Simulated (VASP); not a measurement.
# Li2ZnCl4 (Fd-3m): formation energy of the defect Li_Zn, part 4 of 6

Aim: the formation energy and local structure of the defect Li_Zn in Li2ZnCl4 (Fd-3m). The start is a computed cell from the Materials Project.

VASP 6.6.1, plane waves and PAW; the level of theory is named at each step.

So far. Step 2 (The host at zero pressure): The run ended after 7 ionic steps, 0.007 eV below its first step, once forces and stress met EDIFFG = -0.02. Step 4 (The supercell without the defect): The perfect cell has a gap of 4.20 eV on this mesh, with its valence-band top at 0.201 eV, and charged states follow.

### Step 5. Reference Zn

This step: PBEsol; plane waves and PAW (Zn) (VASP 6.6.1).

System of this step: Zn. The structure is hexagonal, space group P6_3/mmc (No. 194). Conventional cell: a = 2.660 Å, b = 2.660 Å, c = 4.937 Å, α = 90.00°, β = 90.00°, γ = 120.00°. Zn has 12 Zn at 2.66 to 2.91 Å nearest.

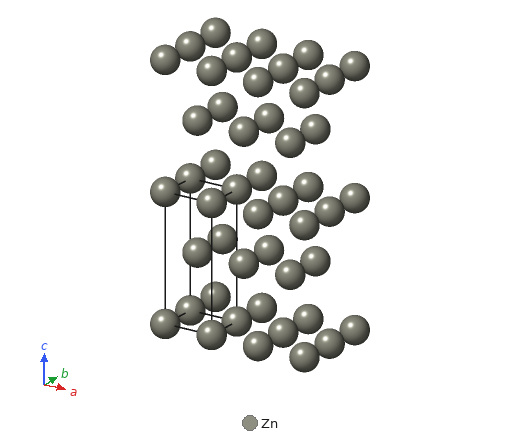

The cell of this step (zinc grey). 3×2×2 cells are drawn. Some periodic images of atoms are drawn too.

The reference for Zn is its crystal, relaxed at the cutoff of the large cell.

INCAR reads:

```
SYSTEM = Zn
PREC = Normal
ENCUT = 300
EDIFF = 1E-05
NELM = 120
ISMEAR = 1
SIGMA = 0.1
LREAL = Auto
ALGO = Fast
GGA = PS
NBANDS = 18
LORBIT = 11
LWAVE = .FALSE.
LCHARG = .FALSE.
KPAR = 4
IBRION = 2
NSW = 25
ISIF = 3
EDIFFG = -0.02
POTIM = 0.4
```

POSCAR reads:

```
Zn
1.0
    2.6600000000      0.0000000000      0.0000000000
   -1.3300000000      2.3036275741      0.0000000000
    0.0000000000      0.0000000000      4.9369600000
Zn
2
Direct
    0.0000000000      0.0000000000      0.0000000000
    0.3333333333      0.6666666667      0.5000000000
```

KPOINTS reads:

```
Automatic mesh
0
Gamma
11 11 6
0 0 0
```

Potentials, in the order of the species: Zn (PBE family, release 64).

On the command line:

```bash
> mpirun -np 4 vasp_std
```

Output:

```text
[banner, memory and clock lines left out]
running    4 mpi-ranks, on    1 nodes
 distrk:  each k-point on    1 cores,    4 groups
 distr:  one band on    1 cores,    1 groups

 POSCAR found type information on POSCAR Zn
 POSCAR found :  1 types and       2 ions
|                                                                             |
|               ----> ADVICE to this user running VASP <----                  |
|                                                                             |
|     You have a (more or less) 'small supercell' and for smaller cells       |
|     it is recommended to use the reciprocal-space projection scheme!        |
|     The real-space optimization is not efficient for small cells and it     |
|     is also less accurate ...                                               |
|     Therefore, set LREAL=.FALSE. in the INCAR file.                         |
|                                                                             |

 [... a notice as in an earlier step ...]

 LDA part: xc-table for (Slater+PW92), standard interpolation
 POSCAR, INCAR and KPOINTS ok, starting setup
 FFT: planning ... GRIDC
 FFT: planning ... GRID_SOFT
 FFT: planning ... GRID
 WAVECAR not read
 entering main loop
       N       E                     dE             d eps       ncg     rms          rms(c)
DAV:   1     0.848634045940E+02    0.84863E+02   -0.91310E+03  2360   0.147E+03
DAV:   2    -0.531987537935E+00   -0.85395E+02   -0.83662E+02  2330   0.240E+02
DAV:   3    -0.340205553312E+01   -0.28701E+01   -0.28627E+01  2586   0.520E+01
DAV:   4    -0.341342678913E+01   -0.11371E-01   -0.11370E-01  2584   0.338E+00
DAV:   5    -0.341344018029E+01   -0.13391E-04   -0.13391E-04  2496   0.100E-01    0.417E+00
RMM:   6    -0.315013531879E+01    0.26330E+00   -0.10561E+00  2304   0.122E+01    0.312E+00
RMM:   7    -0.313744615040E+01    0.12689E-01   -0.29586E-02  2304   0.241E+00    0.158E+00
RMM:   8    -0.312982266207E+01    0.76235E-02   -0.55170E-03  2304   0.563E-01    0.117E-01
RMM:   9    -0.312974227847E+01    0.80384E-04   -0.15639E-03  2304   0.549E-01    0.861E-02
RMM:  10    -0.312970992213E+01    0.32356E-04   -0.14634E-04  2287   0.122E-01    0.420E-03
RMM:  11    -0.312971076106E+01   -0.83893E-06   -0.97523E-06  1374   0.270E-02
   1 F= -.31297108E+01 E0= -.31297347E+01  d E =-.312971E+01
 curvature:   0.00 expect dE= 0.000E+00 dE for cont linesearch  0.000E+00
 trial: gam= 0.00000 g(F)=  0.216E-45 g(S)=  0.497E-01 ort = 0.000E+00 (trialstep = 0.100E+01)
 search vector abs. value=  0.497E-01
 bond charge predicted
       N       E                     dE             d eps       ncg     rms          rms(c)
DAV:   1    -0.427291620584E+01   -0.11432E+01   -0.99911E+00  2448   0.562E+01    0.765E+00
RMM:   2    -0.328507546031E+01    0.98784E+00   -0.37056E+00  2305   0.245E+01    0.232E+00
RMM:   3    -0.319841547462E+01    0.86660E-01   -0.17390E-01  2304   0.556E+00    0.139E+00
RMM:   4    -0.315726872750E+01    0.41147E-01   -0.14273E-02  2304   0.889E-01    0.117E-01
RMM:   5    -0.315693603379E+01    0.33269E-03   -0.19238E-03  2304   0.587E-01    0.713E-02
RMM:   6    -0.315695424049E+01   -0.18207E-04   -0.24903E-04  2300   0.145E-01    0.176E-02
RMM:   7    -0.315695295250E+01    0.12880E-05   -0.36801E-05  1826   0.754E-02
   2 F= -.31569530E+01 E0= -.31569320E+01  d E =-.272422E-01
[... from here on, the cycles between the ionic steps are left out ...]
   3 F= -.31573104E+01 E0= -.31572565E+01  d E =-.275997E-01
   4 F= -.31557830E+01 E0= -.31556628E+01  d E =-.260722E-01
   5 F= -.31570380E+01 E0= -.31569551E+01  d E =-.273273E-01
   6 F= -.31572158E+01 E0= -.31571444E+01  d E =-.275050E-01
   7 F= -.31572883E+01 E0= -.31572256E+01  d E =-.275775E-01
   8 F= -.31618974E+01 E0= -.31618227E+01  d E =-.460913E-02
   9 F= -.31671124E+01 E0= -.31670006E+01  d E =-.982413E-02
  10 F= -.31698958E+01 E0= -.31697101E+01  d E =-.126076E-01
  11 F= -.31785182E+01 E0= -.31784435E+01  d E =-.212299E-01
  12 F= -.31770152E+01 E0= -.31767242E+01  d E =-.197269E-01
  13 F= -.31832723E+01 E0= -.31831131E+01  d E =-.259840E-01
  14 F= -.31810622E+01 E0= -.31808578E+01  d E =0.221013E-02
  15 F= -.31852614E+01 E0= -.31850929E+01  d E =-.198906E-02
  16 F= -.31851781E+01 E0= -.31850077E+01  d E =-.190577E-02
  17 F= -.31852142E+01 E0= -.31850447E+01  d E =-.194192E-02
  18 F= -.31852459E+01 E0= -.31850770E+01  d E =-.197355E-02
  19 F= -.31852378E+01 E0= -.31850685E+01  d E =-.196550E-02
  20 F= -.31852541E+01 E0= -.31850732E+01  d E =-.162769E-04
  21 F= -.31854216E+01 E0= -.31852425E+01  d E =-.183827E-03
 curvature:  -0.66 expect dE=-0.367E-03 dE for cont linesearch -0.196E-03
 ZBRENT: interpolating
 opt :   0.6084  next Energy=    -3.185320 (dE=-0.819E-04)
 bond charge predicted
       N       E                     dE             d eps       ncg     rms          rms(c)
DAV:   1    -0.318636746787E+01   -0.94516E-03   -0.11971E-02  2540   0.171E+00    0.224E-01
RMM:   2    -0.318551921815E+01    0.84825E-03   -0.25396E-03  2304   0.605E-01    0.883E-02
RMM:   3    -0.318540520698E+01    0.11401E-03   -0.11411E-04  2304   0.124E-01    0.501E-02
RMM:   4    -0.318535204643E+01    0.53161E-04   -0.44793E-05  2044   0.568E-02    0.715E-03
RMM:   5    -0.318535188818E+01    0.15826E-06   -0.10193E-05  1378   0.416E-02
  22 F= -.31853519E+01 E0= -.31851769E+01  d E =-.114072E-03
 curvature:  -0.28 expect dE=-0.605E-05 dE for cont linesearch -0.437E-06
 trial: gam= 0.00000 g(F)=  0.865E-45 g(S)=  0.220E-04 ort =-0.203E-04 (trialstep = 0.213E+01)
 search vector abs. value=  0.220E-04
 reached required accuracy - stopping structural energy minimisation
```

The job ended after 16 s (4 MPI ranks of Intel Xeon 6975P-C (Granite Rapids), shared host; peak memory 0.46 GiB; 63 s of CPU time).

OUTCAR, selected parts (step 5):

```text
   k-points           NKPTS =     64   k-points in BZ     NKDIM =     64   number of bands    NBANDS=     18

   ENCUT  =  300.0 eV  22.05 Ry    4.70 a.u.   3.76  3.76  6.97*2*pi/ulx,y,z

   NELECT =      24.0000    total number of electrons

 E-fermi :   3.7089

 k-point     1 :       0.0000    0.0000    0.0000
  band No.  band energies     occupation
    ...
      9      -3.9649      2.00000
     10      -3.5528      2.00000
     11      -3.5528      2.00000
     12       0.1776      2.00000
     13       2.1679      2.00000
     14      19.6779      0.00000
     15      19.6780      0.00000
     16      21.6320      0.00000
     17      21.7264      0.00000
     18      22.6010      0.00000

  Total       -0.0232164     -0.0232164     -0.0078317      0.0000000      0.0000000      0.0000000
  in kB       -1.3354449     -1.3354449     -0.4504907      0.0000000      0.0000000      0.0000000
  external PRESSURE =      -1.0404602 kB  Pullay stress =       0.0000000 kB

 POSITION                                       TOTAL-FORCE (eV/Angst)
 -----------------------------------------------------------------------------------
      0.00000      0.00000      0.00000        -0.000000      0.000000     -0.000000
     -0.00000      1.55400      2.21970         0.000000     -0.000000      0.000000
 -----------------------------------------------------------------------------------
    total drift:                                0.000000     -0.000000     -0.000000

  FREE ENERGIE OF THE ION-ELECTRON SYSTEM (eV)
  ---------------------------------------------------
  free  energy   TOTEN  =        -3.1853518882 eV

  energy  without entropy=       -3.1848268871  energy(sigma->0) =       -3.18517689

[... 1 part as in an earlier step ...]

[... 15 further parts left out ...]
```

The k-mesh is coarse for a metal. The run keeps the 24 symmetry operations of its start, so it cannot find a distortion of lower symmetry.

Relaxation path:

```csv
step,energy less that of the first step (eV),largest force (eV/Å),pressure (GPa),volume (Å³)
1,0.0000,0.0000,-4.89,30.25
2,-0.0272,0.0000,-0.46,28.66
3,-0.0276,0.0000,-0.53,28.47
4,-0.0261,0.0000,1.03,28.07
5,-0.0273,0.0000,0.57,28.30
6,-0.0275,0.0000,0.72,28.37
7,-0.0276,0.0000,0.49,28.42
8,-0.0322,0.0000,0.11,28.33
9,-0.0374,0.0000,0.20,28.20
10,-0.0402,0.0000,0.11,27.93
11,-0.0488,0.0000,2.63,27.31
12,-0.0473,0.0000,1.44,27.72
13,-0.0536,0.0000,1.27,27.51
14,-0.0514,0.0000,-1.13,28.47
15,-0.0556,0.0000,-0.08,27.83
16,-0.0555,0.0000,0.21,27.79
17,-0.0555,0.0000,0.46,27.80
18,-0.0555,0.0000,0.07,27.82
19,-0.0555,0.0000,0.39,27.81
20,-0.0555,0.0000,-0.07,27.98
21,-0.0557,0.0000,-0.56,27.89
22,-0.0556,0.0000,-0.10,27.85
```

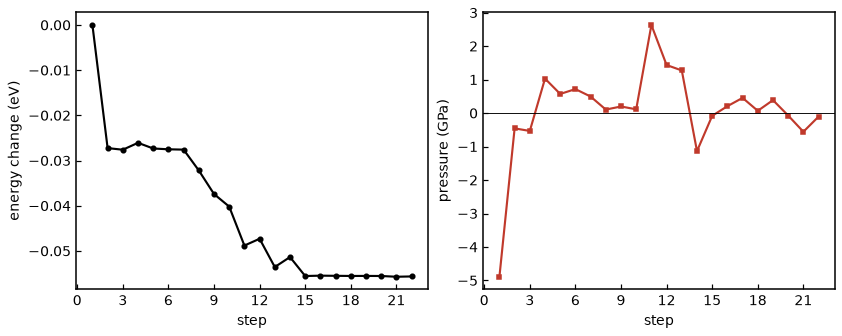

Energy and pressure along the relaxation.

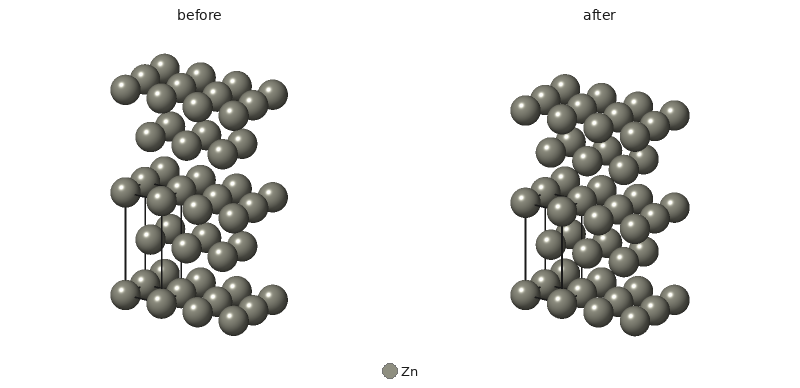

The structure before and after the relaxation, drawn at the same scale.

```csv
"conventional cell, symmetrised",before,after,change
a (Å),2.660,2.692,+1.2 %
b (Å),2.660,2.692,+1.2 %
c (Å),4.937,4.439,-10.1 %
volume (Å³/atom),15.13,13.93,-7.9 %
```

The relaxed structure:

```
Zn
1.0
     2.69161    0.00000    0.00000
    -1.34581    2.33100    0.00000
     0.00000    0.00000    4.43940
Zn
2
Direct
  0.00000 0.00000 0.00000
  0.33333 0.66667 0.50000
```

Numbers from this step:

- electronic cycles: 131
- electrons: 24
- free energy (TOTEN): -3.185 eV
- energy at zero smearing: -3.185 eV
- Fermi energy: 3.709 eV
- metallic: yes

The run ended after 22 ionic steps, 0.056 eV below its first step, once forces and stress met EDIFFG = -0.02.

Energy at zero smearing: -3.18518 eV.

### Step 6. Reference Li

This step: PBEsol; plane waves and PAW (Li) (VASP 6.6.1).

System of this step: Li. It takes space group Im-3m (No. 229, cubic). Conventional cell: a = 3.490 Å, b = 3.490 Å, c = 3.490 Å, α = 90.00°, β = 90.00°, γ = 90.00°. Li has 8 Li at 3.02 Å nearest.

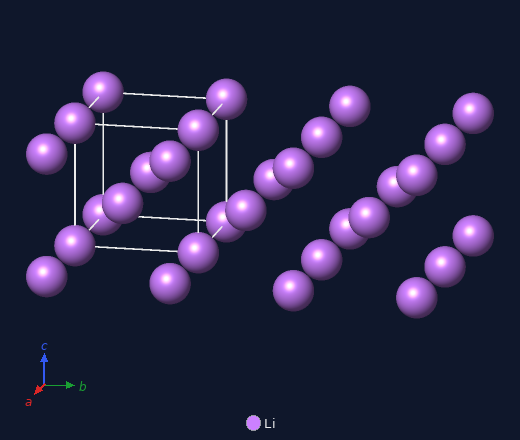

The cell of this step (lithium purple). 2×3×1 conventional cells are drawn. Some periodic images of atoms are drawn too.

The reference for Li is its crystal, relaxed at the cutoff of the large cell.

Changes to INCAR since step 5:

```diff
@@ -1,2 +1,2 @@
-SYSTEM = Zn
+SYSTEM = Li
 PREC = Normal
@@ -10,3 +10,3 @@
 GGA = PS
-NBANDS = 18
+NBANDS = 6
 LORBIT = 11
```

POSCAR reads:

```
Li
1.0
   -1.7450000000      1.7450000000      1.7450000000
    1.7450000000     -1.7450000000      1.7450000000
    1.7450000000      1.7450000000     -1.7450000000
Li
1
Direct
    0.0000000000      0.0000000000      0.0000000000
```

KPOINTS reads:

```
Automatic mesh
0
Gamma
11 11 11
0 0 0
```

PAW data sets: Li (PBE family, release 64).

On the command line:

```bash
> mpirun -np 4 vasp_std
```

Output:

```text
[banner, memory and clock lines left out]
running    4 mpi-ranks, on    1 nodes
 distrk:  each k-point on    1 cores,    4 groups
 distr:  one band on    1 cores,    1 groups

 POSCAR found type information on POSCAR Li
 POSCAR found :  1 types and       1 ions
 [... a notice as in an earlier step ...]

 [... a notice as in an earlier step ...]

 LDA part: xc-table for (Slater+PW92), standard interpolation
 POSCAR, INCAR and KPOINTS ok, starting setup
 FFT: planning ... GRIDC
 FFT: planning ... GRID_SOFT
 FFT: planning ... GRID
 WAVECAR not read
 entering main loop
       N       E                     dE             d eps       ncg     rms          rms(c)
DAV:   1    -0.188109487559E+01   -0.18811E+01   -0.13808E+02   852   0.313E+01
DAV:   2    -0.196106860044E+01   -0.79974E-01   -0.66918E-01   936   0.313E+00
DAV:   3    -0.196132279579E+01   -0.25420E-03   -0.25420E-03   756   0.134E-01
DAV:   4    -0.196132289979E+01   -0.10400E-06   -0.10399E-06   894   0.244E-03
DAV:   5    -0.196132289984E+01   -0.43313E-10   -0.49042E-10   720   0.458E-05    0.138E-01
RMM:   6    -0.196051012694E+01    0.81277E-03   -0.18384E-05   657   0.173E-02    0.902E-02
RMM:   7    -0.196001470171E+01    0.49543E-03   -0.57177E-05   664   0.336E-02    0.410E-03
RMM:   8    -0.196000470206E+01    0.99997E-05   -0.30211E-06   424   0.106E-02
   1 F= -.19600047E+01 E0= -.19597495E+01  d E =-.196000E+01
 curvature:   0.00 expect dE= 0.000E+00 dE for cont linesearch  0.000E+00
 trial: gam= 0.00000 g(F)=  0.000E+00 g(S)=  0.551E-03 ort = 0.000E+00 (trialstep = 0.100E+01)
 search vector abs. value=  0.551E-03
 bond charge predicted
       N       E                     dE             d eps       ncg     rms          rms(c)
DAV:   1    -0.196049600830E+01   -0.48131E-03   -0.17913E-04   738   0.443E-02    0.226E-03
RMM:   2    -0.196049598650E+01    0.21800E-07   -0.12299E-06   266   0.612E-03
   2 F= -.19604960E+01 E0= -.19602376E+01  d E =-.491284E-03
[...]
3 F= -.19614234E+01 E0= -.19611558E+01  d E =-.141872E-02
[...]
4 F= -.19602082E+01 E0= -.19599248E+01  d E =-.203505E-03
 curvature:  13.73 expect dE= 0.829E-02 dE for cont linesearch  0.829E-02
 ZBRENT: bracketing found
 ZBRENT: interpolating
 opt :   5.3216  next Energy=    -1.961531 (dE=-0.153E-02)
 bond charge predicted
       N       E                     dE             d eps       ncg     rms          rms(c)
DAV:   1    -0.196155572243E+01   -0.13405E-02   -0.39607E-03   678   0.213E-01    0.114E-02
RMM:   2    -0.196154626072E+01    0.94617E-05   -0.34970E-05   556   0.333E-02
   5 F= -.19615463E+01 E0= -.19612748E+01  d E =-.154156E-02
 curvature:  -0.18 expect dE=-0.440E-07 dE for cont linesearch -0.440E-07
 trial: gam=-0.02072 g(F)=  0.321E-66 g(S)=  0.247E-06 ort = 0.117E-04 (trialstep = 0.186E+01)
 search vector abs. value=  0.211E-09
 reached required accuracy - stopping structural energy minimisation
```

The job ended after 1.4 s (4 MPI ranks; peak memory 0.38 GiB; 3.5 s of CPU time).

Parts of OUTCAR (step 6):

```text
   k-points           NKPTS =     56   k-points in BZ     NKDIM =     56   number of bands    NBANDS=      6

   ENCUT  =  300.0 eV  22.05 Ry    4.70 a.u.   4.27  4.27  4.27*2*pi/ulx,y,z

   NELECT =       1.0000    total number of electrons

 E-fermi :   0.3951

 k-point     1 :       0.0000    0.0000    0.0000
  band No.  band energies     occupation
      1      -3.1698      2.00000
      2      15.1014      0.00000
      3      15.1015      0.00000
      4      15.1015      0.00000
      5      19.6812      0.00000
      6      19.6812      0.00000

  Total       -0.0014597     -0.0014597     -0.0014597      0.0000000     -0.0000000      0.0000000
  in kB       -0.1148441     -0.1148441     -0.1148441      0.0000000     -0.0000000      0.0000000
  external PRESSURE =      -0.1148441 kB  Pullay stress =       0.0000000 kB

 POSITION                                       TOTAL-FORCE (eV/Angst)
 -----------------------------------------------------------------------------------
      0.00000      0.00000      0.00000        -0.000000      0.000000      0.000000
 -----------------------------------------------------------------------------------
    total drift:                               -0.000000      0.000000      0.000000

  FREE ENERGIE OF THE ION-ELECTRON SYSTEM (eV)
  ---------------------------------------------------
  free  energy   TOTEN  =        -1.9615462607 eV

  energy  without entropy=       -1.9607317927  energy(sigma->0) =       -1.96127477

[... 1 part as in an earlier step ...]

[... 15 further parts left out ...]
```

CONTCAR:

```
Li
   1.00000000000000
    -1.7202820720785748    1.7202820720785748    1.7202820720785748
     1.7202820720785748   -1.7202820720785748    1.7202820720785748
     1.7202820720785748    1.7202820720785748   -1.7202820720785748
  Li
     1
Direct
     0.0000000000000000    0.0000000000000000    0.0000000000000000
```

This run has no spin polarisation. Its electron count is odd, so without a moment it is a metal by construction.

Step by step:

```csv
step,energy less that of the first step (eV),largest force (eV/Å),pressure (GPa),volume (Å³)
1,0.0000,0.0000,-0.52,21.25
2,-0.0005,0.0000,-0.41,21.08
3,-0.0014,0.0000,-0.16,20.58
4,-0.0002,0.0000,0.59,19.60
5,-0.0015,0.0000,-0.01,20.36
```

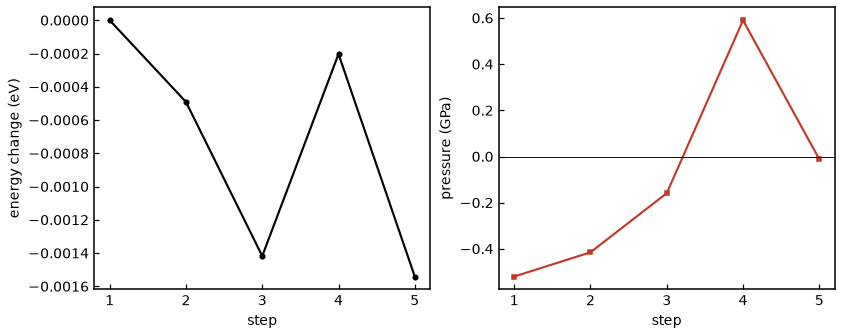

Energy and pressure along the relaxation.

```csv
"conventional cell, symmetrised",before,after,change
a (Å),3.490,3.441,-1.4 %
b (Å),3.490,3.441,-1.4 %
c (Å),3.490,3.441,-1.4 %
volume (Å³/atom),21.25,20.36,-4.2 %
```

Final coordinates:

```xyz
1
Lattice="-1.7203 1.7203 1.7203 1.7203 -1.7203 1.7203 1.7203 1.7203 -1.7203" Properties=species:S:1:pos:R:3 pbc="T T T"
Li    0.0000    0.0000    0.0000
```

Numbers from this step:

```yaml
electronic_cycles: 16
electrons: 1
free_energy_toten: -1.962 eV
energy_at_zero_smearing: -1.961 eV
fermi_energy: 0.3951 eV
```

The run ended after 5 ionic steps, 0.002 eV below its first step, once forces and stress met EDIFFG = -0.02.

Energy at zero smearing: -1.96127 eV.

(Continued in part 5 of 6.)

[Lines on the potential files, build, host, timing and source positions are cut from VASP's logs without a mark.]

[Logs are printed without paths, hosts, clocks, repeated set-up lines and the standing remarks that a program may print on its own settings, such as how far it seeks lower states.]

[Hosts, paths, dates, database ids (printed as entryN), source tags and the programs' standing remarks are cut or masked in the printed files.]

[Runs that stopped without an error message from VASP are left out.]

[In band tables of VASP the shares of atoms and orbitals are scaled to a sum of 1 inside the atoms' spheres.]
